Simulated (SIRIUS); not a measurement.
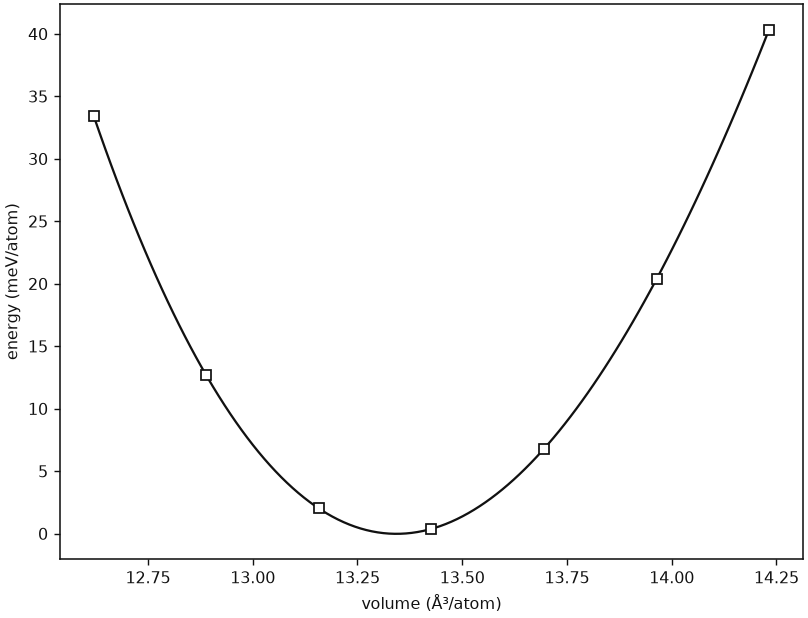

Plotted: energy against volume for AlIr, space group Pm-3m (No. 221).

The given structure:
```
CELL_PARAMETERS angstrom
2.99455 0.00000 0.00000
0.00000 2.99455 0.00000
0.00000 0.00000 2.99455
ATOMIC_POSITIONS crystal
Ir 0.50000 0.50000 0.50000
Al 0.00000 0.00000 0.00000
```

How it was computed, with SIRIUS 7.12.0: all-electron LAPW DFT, no spin polarisation; energies at scaled volumes of the given cell, shape and fractions fixed, counted from the fit's minimum, third-order Birch-Murnaghan fit. Level: PBEsol.

k mesh 9×9×9; occupations Fermi–Dirac; smearing width 0.05 eV; potentials all electron FP LAPW; program settings basis apw+lo standard, gk cutoff 3.64 1/bohr, pw cutoff 20 1/bohr.

This calculation gives: equilibrium volume 13.34 Å³/atom and bulk modulus 246 GPa.

Now Ir is replaced by Rh on all its sites, which gives AlRh in the same structure. How do these quantities change?

The equilibrium volume falls from 13.34 to 13.11 Å³/atom (−1.7 %) and the bulk modulus falls from 246 to 214 GPa (−13 %).

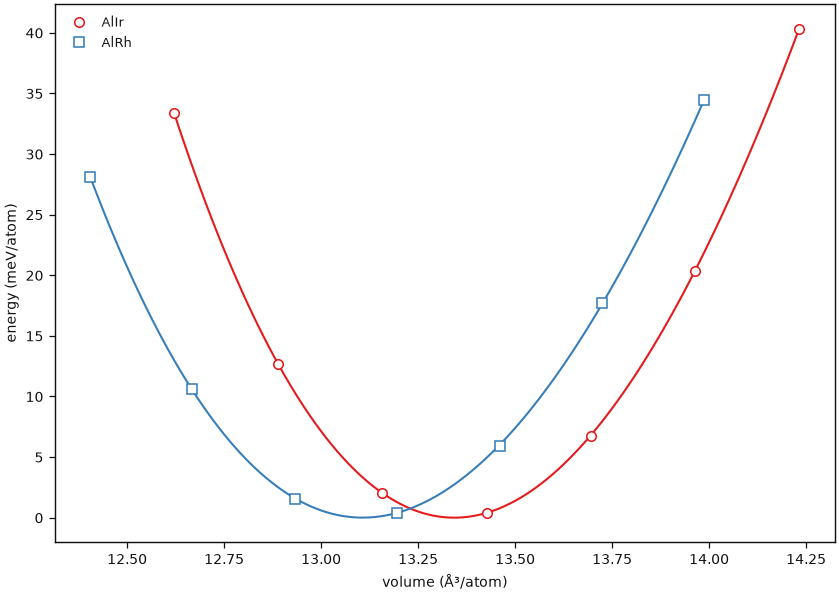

The two results together.

V0 and the bulk modulus come from third-order Birch–Murnaghan fits.

Of two timed runs behind this (PBEsol equation of state; inputs of 2 atoms), the shorter needed 4.4 min of wall time and the longer 7.5 min, on one thread of Arm Neoverse V1. The hosts were shared with other jobs.
